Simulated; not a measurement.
**Run report: Si$_{16}$O$_{3}$, geometry relaxation (part 1 of 3)**

System: Si$_{16}$O$_{3}$ (slab, 19 atoms in the cell).
Method: DFT PBE+D3(BJ), scalar-relativistic, plane waves, PAW, no spin polarisation.

The structure derives from an entry of the Crystallography Open Database. The input holds or restrains some coordinates. It belongs to a series of runs on one base structure; here: 1 O3 a cell, donor, over a top Si site. Figures and captions count atoms from 1; the log counts them from 0 in places.

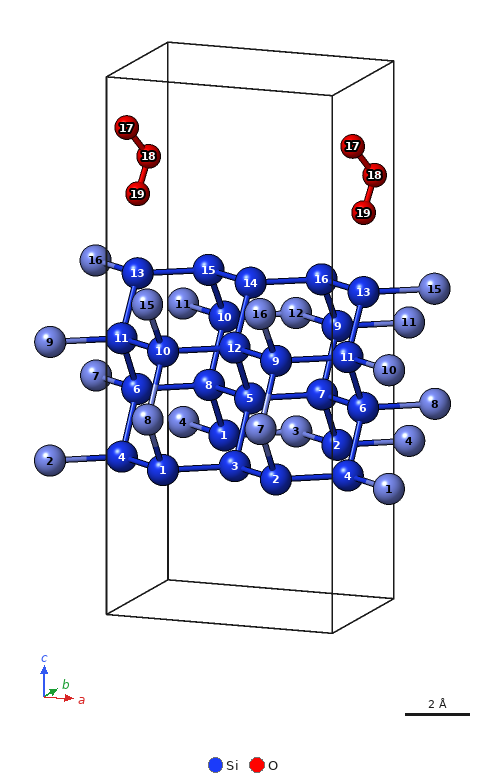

The input geometry (ball-and-stick view of the cell of the calculation, with the vacuum cut short, seen slightly off an axis; neighbours outside the cell are drawn fainter; atoms are numbered from 1 in the order of the input). An atom can appear more than once, as a periodic image. Near neighbours in the periodic cell (some may lie outside the picture): Si has 3 Si at 2.30 to 2.35 Å; Si has 4 Si at 2.30 to 2.37 Å; O has 1 O at 1.23 to 1.36 Å; O has 2 O at 1.23 to 1.36 Å.

## The input
```yaml
crystal:
  lattice:
    - [7.6671877208, 0.0, 0.0]
    - [0.0, 5.42152043, 0.0]
    - [0.0, 0.0, 25.9560907906]
  atoms:
    - { symbol: Si, position: [0.25, 0.0, 0.3082128224] }
    - { symbol: Si, position: [0.75, 0.0, 0.3082128224] }
    - { symbol: Si, position: [0.5, 0.25, 0.3082128224] }
    - { symbol: Si, position: [0.0, 0.25, 0.3082128224] }
    - { symbol: Si, position: [0.5, 0.5, 0.3820604964] }
    - { symbol: Si, position: [0.0, 0.5, 0.3820604964] }
    - { symbol: Si, position: [0.75, 0.75, 0.3820604964] }
    - { symbol: Si, position: [0.25, 0.75, 0.3820604964] }
    - { symbol: Si, position: [0.75, 0.0036677789, 0.4563998503] }
    - { symbol: Si, position: [0.25, 0.0036677789, 0.4563998503] }
    - { symbol: Si, position: [0.0, 0.2463322211, 0.4563998503] }
    - { symbol: Si, position: [0.5, 0.2463322211, 0.4563998503] }
    - { symbol: Si, position: [0.0, 0.5080634466, 0.526272243] }
    - { symbol: Si, position: [0.5, 0.5080634466, 0.526272243] }
    - { symbol: Si, position: [0.25, 0.7419365534, 0.526272243] }
    - { symbol: Si, position: [0.75, 0.7419365534, 0.526272243] }
    - { symbol: O, position: [-0.0302110067, 0.4406909665, 0.710649006] }
    - { symbol: O, position: [0.0302110067, 0.5754359266, 0.6702153363] }
    - { symbol: O, position: [0.0, 0.5080634466, 0.6256708782] }
basis:
  ecutwfc: 420
kpoints:
  mp_grid: { grid: [2, 3, 1] }
hamiltonian:
  xc: pbe
  dispersion: d3bj
scf:
  occupations: { method: gaussian, width: 0.05 }
output:
  forces: true
  eigenvalues: true
  write_density: true
  write_potential: true
  elf: true
  volumetric_format: npy
relax:
  adjacent_minimum: "off"
  f_tol: 0.04
  max_steps: 100
  constraints: [{ sites: [0, 1, 2, 3, 4, 5, 6, 7] }]
efield:
  axis: 3
  dipole_correction: true
  ramp_width: 0.04
```

Machine: 2 threads of AMD EPYC (Zen 3), 176 GiB of memory available, shared host.

Launch command:
```bash
dft run input.yaml --threads 2 --pin off --max-ram 5120MiB --backend cpu --events-out ev --progress --plain --runs-dir out
```

## The program's output
```
Engine: dft, x86_64-unknown-linux-gnu
Pseudopotentials: kind: paw
Pseudopotential: Si, paw, valence charge 4, recommended cutoff 420 eV (normal), Si.paw
Pseudopotential: O, paw, valence charge 6, recommended cutoff 420 eV (normal), O.paw
Functional definition: PBE
  parameter kappa = 0.804
  parameter beta = 0.06672455060314922
  exchange = pbe_x(kappa = kappa, mu = beta*pi^2/3)
  correlation = pbe_c(beta = beta)
Crystal: 19 atoms, lattice volume = 1078.938 Å³
Basis set: ecut = 420 eV, 21045 PW (Γ), exchange–correlation on 108×80×360 points (8 copies of the dense FFT grid, shifted against one another)
Bands: 60, of which v1, the nominal top of the filled ones, is band 41 counted from 1 (40 counted from 0)
Symmetry: 1 space group operations
Space group: P1 (ITA 1), of the structure as read, at distance tolerance 1.0e-4 Å
k-points: 4 of 6 (time reversal used)
Non-local potential: Si, projectors of the file, l = 0: 2, l = 1: 2, l = 2: 2
Non-local potential: O, projectors of the file, l = 0: 2, l = 1: 2, l = 2: 1
PAW form: soft (Blöchl's): semilocal exchange-correlation on the pseudo side does not see the compensation charge
PAW one-centre angular grid: Si, 110 points (default); XC on 64 Gauss nodes
PAW one-centre angular grid: O, 110 points (default); XC on 64 Gauss nodes
Initial density: superposition of atomic densities (neutral atoms: chi_scale 0, normalization atom), corrected by the library's trained network
Initial wavefunctions: pseudopotential atomic-orbital guess
Functional: x = pbe(κ = 0.804, μ = 0.2195149727645171), c = pbe(β = 0.06672455060314922)
SCF iter   1: F=—  HF=-11861.738274 eV  |F-HF|=—  |Δ(HF+E_count)|=         —  Δρ=7.16e-3  dr2=1.03e0  ethr=1.77e-3  p=-0.305 e·Å  D=-5.12e-2 V/Å  ΔV_dip=1.33 eV  dr2_dipole=9.12e-3  V_vac-E_F(+/−)=6.13/4.80 eV  ⟨swp⟩=8.0  Hψ=1308  notcnv=0  defer=18
efield: sawtooth ramp at fractional position 0.9894 (placed from the atoms, in the widest stretch of the axis that holds none; the zero of the levels goes with the place), width 0.0400; the density the first Hamiltonian is built on has a dipole p = -0.305 e·Å; the dipole correction subtracts the counter field D = -5.12e-2 V/Å, which shifts the + side's vacuum level by +1.33 eV against the − side's; the planar-averaged density in the ramp window peaks in size at 2.9e-6 e/Å³
preconditioner: auto → LDOS  [insulator: Δε(μ)=0.054 eV  Ē_g=7.609 eV  σ=0.050 eV  W_gap=0.55  n_scr=108 (ndim 8)  ℏωp=10.0 eV  f_vac=0.572  D(μ)=15.64/eV (n_scr^D=80)  ε∞_Penn≈2.7  β→1.0]
SCF iter   2: F=—  HF=-11861.558507 eV  |F-HF|=—  |Δ(HF+E_count)|=   1.80e-1  Δρ=5.13e-3  dr2=3.51e-1  ethr=1.26e-3  p=-0.311 e·Å  D=-5.22e-2 V/Å  ΔV_dip=1.35 eV  dr2_dipole=1.11e-2  V_vac-E_F(+/−)=6.18/4.82 eV  ⟨swp⟩=2.0  Hψ=317  notcnv=0  defer=41
SCF iter   3: F=—  HF=-11861.592614 eV  |F-HF|=—  |Δ(HF+E_count)|=   3.41e-2  Δρ=3.00e-3  dr2=1.24e-1  ethr=4.28e-4  p=-0.337 e·Å  D=-5.65e-2 V/Å  ΔV_dip=1.47 eV  dr2_dipole=6.29e-3  V_vac-E_F(+/−)=6.27/4.80 eV  ⟨swp⟩=2.0  Hψ=202  notcnv=0  defer=54
SCF iter   4: F=—  HF=-11861.616042 eV  |F-HF|=—  |Δ(HF+E_count)|=   2.34e-2  Δρ=2.05e-3  dr2=6.76e-2  ethr=1.51e-4  p=-0.340 e·Å  D=-5.70e-2 V/Å  ΔV_dip=1.48 eV  dr2_dipole=1.84e-2  V_vac-E_F(+/−)=6.29/4.81 eV  ⟨swp⟩=1.0  Hψ=186  notcnv=0  defer=54
SCF iter   5: F=—  HF=-11861.622438 eV  |F-HF|=—  |Δ(HF+E_count)|=   6.40e-3  Δρ=1.00e-3  dr2=1.33e-2  ethr=8.24e-5  p=-0.350 e·Å  D=-5.87e-2 V/Å  ΔV_dip=1.52 eV  dr2_dipole=3.11e-3  V_vac-E_F(+/−)=6.33/4.80 eV  ⟨swp⟩=1.0  Hψ=186  notcnv=0  defer=54
SCF iter   6: F=—  HF=-11861.625479 eV  |F-HF|=—  |Δ(HF+E_count)|=   3.04e-3  Δρ=5.16e-4  dr2=2.39e-3  ethr=1.62e-5  p=-0.353 e·Å  D=-5.92e-2 V/Å  ΔV_dip=1.54 eV  dr2_dipole=2.10e-4  V_vac-E_F(+/−)=6.34/4.80 eV  ⟨swp⟩=2.0  Hψ=244  notcnv=0  defer=53
SCF iter   7: F=—  HF=-11861.626528 eV  |F-HF|=—  |Δ(HF+E_count)|=   1.05e-3  Δρ=4.06e-4  dr2=1.61e-3  ethr=2.92e-6  p=-0.353 e·Å  D=-5.92e-2 V/Å  ΔV_dip=1.54 eV  dr2_dipole=3.39e-5  V_vac-E_F(+/−)=6.34/4.80 eV  ⟨swp⟩=1.2  Hψ=208  notcnv=0  defer=53
SCF iter   8: F=—  HF=-11861.626608 eV  |F-HF|=—  |Δ(HF+E_count)|=   7.95e-5  Δρ=2.89e-4  dr2=8.93e-4  ethr=1.97e-6  p=-0.353 e·Å  D=-5.92e-2 V/Å  ΔV_dip=1.54 eV  dr2_dipole=1.05e-4  V_vac-E_F(+/−)=6.34/4.80 eV  ⟨swp⟩=2.0  Hψ=200  notcnv=0  defer=53
SCF iter   9: F=—  HF=-11861.627022 eV  |F-HF|=—  |Δ(HF+E_count)|=   4.14e-4  Δρ=1.10e-4  dr2=1.88e-4  ethr=1.09e-6  p=-0.353 e·Å  D=-5.92e-2 V/Å  ΔV_dip=1.54 eV  dr2_dipole=2.59e-5  V_vac-E_F(+/−)=6.34/4.80 eV  ⟨swp⟩=2.2  Hψ=261  notcnv=0  defer=53
SCF iter  10: F=-11861.627092 eV  HF=-11861.627101 eV  |F-HF|=9.38e-6  |Δ(HF+E_count)|=   7.99e-5  Δρ=2.98e-5  dr2=1.87e-5  ethr=4.88e-8  p=-0.353 e·Å  D=-5.93e-2 V/Å  ΔV_dip=1.54 eV  dr2_dipole=2.58e-6  V_vac-E_F(+/−)=6.34/4.80 eV  ⟨swp⟩=25.8  Hψ=3007  notcnv=0
SCF 1 converged in 10 iterations: F = -11861.627092 eV  dr2 = 1.87e-5
  greatest PAW one-centre occupation: 0.885 electrons in one spin orbital (limit 2), on the O atom at site 16 (counted from 0), in its partial waves of l = 0
relax step   1: F+E_penalty+E_count = -11861.62709201 eV  Δ(F+E_penalty+E_count) = +0.000e0 eV  max|allowed force component| = 4.012e0 eV/Å  Δτ_max = 0.0000 Å  (10 SCF iters, dr2 threshold 4.00e-5 eV, accepted)
Initial density: handed on by an earlier stage of this run
Initial wavefunctions: those handed on with the density
SCF iter   1: F=—  HF=-11862.116713 eV  |F-HF|=—  |Δ(HF+E_count)|=         —  Δρ=1.60e-2  dr2=5.81e0  ethr=3.10e-3  p=-0.353 e·Å  D=-5.93e-2 V/Å  ΔV_dip=1.54 eV  dr2_dipole=2.32e0  V_vac-E_F(+/−)=6.43/4.90 eV  ⟨swp⟩=4.0  Hψ=744  notcnv=0  defer=2
efield: sawtooth ramp at fractional position 0.9894 (handed on by an earlier solve), width 0.0400; the density the first Hamiltonian is built on has a dipole p = -0.353 e·Å; the dipole correction subtracts the counter field D = -5.93e-2 V/Å, which shifts the + side's vacuum level by +1.54 eV against the − side's; the planar-averaged density in the ramp window peaks in size at 3.7e-7 e/Å³
preconditioner: auto → LDOS  [insulator: Δε(μ)=0.086 eV  Ē_g=7.570 eV  σ=0.050 eV  W_gap=0.54  n_scr=108 (ndim 8)  ℏωp=10.0 eV  f_vac=0.573  D(μ)=10.23/eV (n_scr^D=38)  ε∞_Penn≈2.7  β→1.0]
SCF iter   2: F=—  HF=-11861.794397 eV  |F-HF|=—  |Δ(HF+E_count)|=   3.22e-1  Δρ=9.32e-3  dr2=1.48e0  ethr=3.10e-3  p=-0.417 e·Å  D=-7.00e-2 V/Å  ΔV_dip=1.82 eV  dr2_dipole=6.29e-1  V_vac-E_F(+/−)=6.58/4.76 eV  ⟨swp⟩=2.0  Hψ=451  notcnv=0  defer=18
SCF iter   3: F=—  HF=-11861.873933 eV  |F-HF|=—  |Δ(HF+E_count)|=   7.95e-2  Δρ=2.96e-3  dr2=2.30e-1  ethr=1.81e-3  p=-0.396 e·Å  D=-6.64e-2 V/Å  ΔV_dip=1.72 eV  dr2_dipole=8.68e-2  V_vac-E_F(+/−)=6.51/4.79 eV  ⟨swp⟩=2.0  Hψ=201  notcnv=0  defer=28
SCF iter   4: F=—  HF=-11861.880579 eV  |F-HF|=—  |Δ(HF+E_count)|=   6.65e-3  Δρ=1.23e-3  dr2=3.64e-2  ethr=2.81e-4  p=-0.391 e·Å  D=-6.55e-2 V/Å  ΔV_dip=1.70 eV  dr2_dipole=1.26e-2  V_vac-E_F(+/−)=6.50/4.80 eV  ⟨swp⟩=2.0  Hψ=197  notcnv=0  defer=54
SCF iter   5: F=—  HF=-11861.879137 eV  |F-HF|=—  |Δ(HF+E_count)|=   1.44e-3  Δρ=5.98e-4  dr2=7.28e-3  ethr=4.43e-5  p=-0.386 e·Å  D=-6.48e-2 V/Å  ΔV_dip=1.68 eV  dr2_dipole=2.76e-3  V_vac-E_F(+/−)=6.49/4.80 eV  ⟨swp⟩=2.0  Hψ=281  notcnv=0  defer=41
SCF iter   6: F=—  HF=-11861.881040 eV  |F-HF|=—  |Δ(HF+E_count)|=   1.90e-3  Δρ=1.44e-4  dr2=4.59e-4  ethr=8.88e-6  p=-0.388 e·Å  D=-6.50e-2 V/Å  ΔV_dip=1.69 eV  dr2_dipole=1.63e-4  V_vac-E_F(+/−)=6.49/4.80 eV  ⟨swp⟩=2.0  Hψ=260  notcnv=0  defer=41
SCF iter   7: F=—  HF=-11861.881326 eV  |F-HF|=—  |Δ(HF+E_count)|=   2.86e-4  Δρ=6.88e-5  dr2=4.94e-5  ethr=5.60e-7  p=-0.389 e·Å  D=-6.52e-2 V/Å  ΔV_dip=1.69 eV  dr2_dipole=9.89e-6  V_vac-E_F(+/−)=6.49/4.80 eV  ⟨swp⟩=1.8  Hψ=294  notcnv=0  defer=41
SCF iter   8: F=-11861.881400 eV  HF=-11861.881386 eV  |F-HF|=1.41e-5  |Δ(HF+E_count)|=   6.03e-5  Δρ=3.68e-5  dr2=1.30e-5  ethr=6.02e-8  p=-0.389 e·Å  D=-6.52e-2 V/Å  ΔV_dip=1.69 eV  dr2_dipole=6.49e-7  V_vac-E_F(+/−)=6.49/4.80 eV  ⟨swp⟩=24.0  Hψ=2640  notcnv=0
SCF 2 converged in 8 iterations: F = -11861.881400 eV  dr2 = 1.30e-5
[... from here on the iterations of each SCF are left out, up to the last one ...]
relax step   2: F+E_penalty+E_count = -11861.88140000 eV  Δ(F+E_penalty+E_count) = -2.543e-1 eV  max|allowed force component| = 1.658e0 eV/Å  Δτ_max = 0.1948 Å  (8 SCF iters, dr2 threshold 1.00e-4 eV, accepted)
[... from here on the SCF iterations and repeated set-up lines of each step are left out, up to the last step ...]
SCF 3 converged in 9 iterations: F = -11862.007709 eV  dr2 = 6.84e-6
relax step   3: F+E_penalty+E_count = -11862.00770903 eV  Δ(F+E_penalty+E_count) = -1.263e-1 eV  max|allowed force component| = 1.464e0 eV/Å  Δτ_max = 0.2000 Å  (9 SCF iters, dr2 threshold 1.00e-4 eV, accepted)
SCF 4 converged in 10 iterations: F = -11862.221919 eV  dr2 = 3.04e-6
relax step   4: F+E_penalty+E_count = -11862.22191923 eV  Δ(F+E_penalty+E_count) = -2.142e-1 eV  max|allowed force component| = 1.324e0 eV/Å  Δτ_max = 0.1953 Å  (10 SCF iters, dr2 threshold 1.00e-4 eV, accepted)
SCF 5 converged in 10 iterations: F = -11862.528925 eV  dr2 = 3.92e-5
relax step   5: F+E_penalty+E_count = -11862.52892468 eV  Δ(F+E_penalty+E_count) = -3.070e-1 eV  max|allowed force component| = 1.787e0 eV/Å  Δτ_max = 0.1947 Å  (10 SCF iters, dr2 threshold 1.00e-4 eV, accepted)
SCF 6 converged in 9 iterations: F = -11862.918461 eV  dr2 = 7.68e-5
relax step   6: F+E_penalty+E_count = -11862.91846133 eV  Δ(F+E_penalty+E_count) = -3.895e-1 eV  max|allowed force component| = 2.564e0 eV/Å  Δτ_max = 0.1947 Å  (9 SCF iters, dr2 threshold 1.00e-4 eV, accepted)
SCF 7 converged in 10 iterations: F = -11863.343338 eV  dr2 = 7.20e-5
relax step   7: F+E_penalty+E_count = -11863.34333798 eV  Δ(F+E_penalty+E_count) = -4.249e-1 eV  max|allowed force component| = 2.614e0 eV/Å  Δτ_max = 0.1933 Å  (10 SCF iters, dr2 threshold 1.00e-4 eV, accepted)
SCF 8 converged in 11 iterations: F = -11863.807428 eV  dr2 = 6.27e-5
relax step   8: F+E_penalty+E_count = -11863.80742784 eV  Δ(F+E_penalty+E_count) = -4.641e-1 eV  max|allowed force component| = 2.278e0 eV/Å  Δτ_max = 0.1944 Å  (11 SCF iters, dr2 threshold 1.00e-4 eV, accepted)
SCF 9 converged in 9 iterations: F = -11864.115911 eV  dr2 = 9.48e-5
relax step   9: F+E_penalty+E_count = -11864.11591139 eV  Δ(F+E_penalty+E_count) = -3.085e-1 eV  max|allowed force component| = 1.697e0 eV/Å  Δτ_max = 0.1947 Å  (9 SCF iters, dr2 threshold 1.00e-4 eV, accepted)
SCF 10 converged in 12 iterations: F = -11864.303251 eV  dr2 = 3.74e-5
relax step  10: F+E_penalty+E_count = -11864.30325064 eV  Δ(F+E_penalty+E_count) = -1.873e-1 eV  max|allowed force component| = 8.064e-1 eV/Å  Δτ_max = 0.1949 Å  (12 SCF iters, dr2 threshold 1.00e-4 eV, accepted)
SCF 11 converged in 8 iterations: F = -11864.392399 eV  dr2 = 2.44e-5
relax step  11: F+E_penalty+E_count = -11864.39239851 eV  Δ(F+E_penalty+E_count) = -8.915e-2 eV  max|allowed force component| = 8.454e-1 eV/Å  Δτ_max = 0.1995 Å  (8 SCF iters, dr2 threshold 1.00e-4 eV, accepted)
SCF 12 converged in 14 iterations: F = -11864.488960 eV  dr2 = 4.38e-5
relax step  12: F+E_penalty+E_count = -11864.48895990 eV  Δ(F+E_penalty+E_count) = -9.656e-2 eV  max|allowed force component| = 5.694e-1 eV/Å  Δτ_max = 0.2000 Å  (14 SCF iters, dr2 threshold 1.00e-4 eV, accepted)
SCF 13 converged in 13 iterations: F = -11864.577367 eV  dr2 = 2.04e-5
relax step  13: F+E_penalty+E_count = -11864.57736699 eV  Δ(F+E_penalty+E_count) = -8.841e-2 eV  max|allowed force component| = 3.826e-1 eV/Å  Δτ_max = 0.2000 Å  (13 SCF iters, dr2 threshold 1.00e-4 eV, accepted)
SCF 14 converged in 14 iterations: F = -11864.641786 eV  dr2 = 3.72e-5
relax step  14: F+E_penalty+E_count = -11864.64178640 eV  Δ(F+E_penalty+E_count) = -6.442e-2 eV  max|allowed force component| = 2.237e-1 eV/Å  Δτ_max = 0.1946 Å  (14 SCF iters, dr2 threshold 6.61e-5 eV, accepted)
SCF 15 converged in 14 iterations: F = -11864.671242 eV  dr2 = 7.40e-6
relax step  15: F+E_penalty+E_count = -11864.67124190 eV  Δ(F+E_penalty+E_count) = -2.946e-2 eV  max|allowed force component| = 1.198e-1 eV/Å  Δτ_max = 0.2000 Å  (14 SCF iters, dr2 threshold 1.71e-5 eV, accepted)
SCF 16 converged in 13 iterations: F = -11864.679487 eV  dr2 = 1.76e-6
relax step  16: F+E_penalty+E_count = -11864.67948741 eV  Δ(F+E_penalty+E_count) = -8.246e-3 eV  max|allowed force component| = 2.287e-1 eV/Å  Δτ_max = 0.1948 Å  (13 SCF iters, dr2 threshold 4.12e-6 eV, accepted)
SCF 17 converged in 12 iterations: F = -11864.690191 eV  dr2 = 8.25e-7
relax step  17: F+E_penalty+E_count = -11864.69019062 eV  Δ(F+E_penalty+E_count) = -1.070e-2 eV  max|allowed force component| = 9.005e-2 eV/Å  Δτ_max = 0.0858 Å  (12 SCF iters, dr2 threshold 1.50e-5 eV, accepted)
SCF 18 converged in 18 iterations: F = -11864.690776 eV  dr2 = 1.29e-9
relax step  18: F+E_penalty+E_count = -11864.69077625 eV  Δ(F+E_penalty+E_count) = -5.856e-4 eV  max|allowed force component| = 2.607e-1 eV/Å  Δτ_max = 0.2000 Å  (18 SCF iters, accepted)
SCF 19 converged in 12 iterations: F = -11864.699714 eV  dr2 = 7.24e-6
relax step  19: F+E_penalty+E_count = -11864.69971427 eV  Δ(F+E_penalty+E_count) = -8.938e-3 eV  max|allowed force component| = 1.307e-1 eV/Å  Δτ_max = 0.1194 Å  (12 SCF iters, dr2 threshold 1.05e-5 eV, accepted)
SCF 20 converged in 14 iterations: F = -11864.706888 eV  dr2 = 6.13e-7
relax step  20: F+E_penalty+E_count = -11864.70688764 eV  Δ(F+E_penalty+E_count) = -7.173e-3 eV  max|allowed force component| = 1.172e-1 eV/Å  Δτ_max = 0.1953 Å  (14 SCF iters, dr2 threshold 4.29e-6 eV, accepted)
SCF 21 converged in 12 iterations: F = -11864.712547 eV  dr2 = 2.97e-6
relax step  21: F+E_penalty+E_count = -11864.71254741 eV  Δ(F+E_penalty+E_count) = -5.660e-3 eV  max|allowed force component| = 1.951e-1 eV/Å  Δτ_max = 0.1964 Å  (12 SCF iters, dr2 threshold 3.45e-6 eV, accepted)
SCF 22 converged in 11 iterations: F = -11864.720801 eV  dr2 = 1.99e-5
relax step  22: F+E_penalty+E_count = -11864.72080083 eV  Δ(F+E_penalty+E_count) = -8.253e-3 eV  max|allowed force component| = 1.830e-1 eV/Å  Δτ_max = 0.1976 Å  (11 SCF iters, dr2 threshold 3.06e-5 eV, accepted)
SCF 23 converged in 11 iterations: F = -11864.735803 eV  dr2 = 1.45e-5
relax step  23: F+E_penalty+E_count = -11864.73580348 eV  Δ(F+E_penalty+E_count) = -1.500e-2 eV  max|allowed force component| = 1.846e-1 eV/Å  Δτ_max = 0.1950 Å  (11 SCF iters, dr2 threshold 2.94e-5 eV, accepted)
SCF 24 converged in 13 iterations: F = -11864.770715 eV  dr2 = 1.64e-5
```

Run time: the PBE+D3(BJ) relaxation behind this (19 atoms in its input) needed 22 min on 2 threads of AMD EPYC 7R43 (Zen 3). The machine was shared, so the time is rough. The program was a development build.
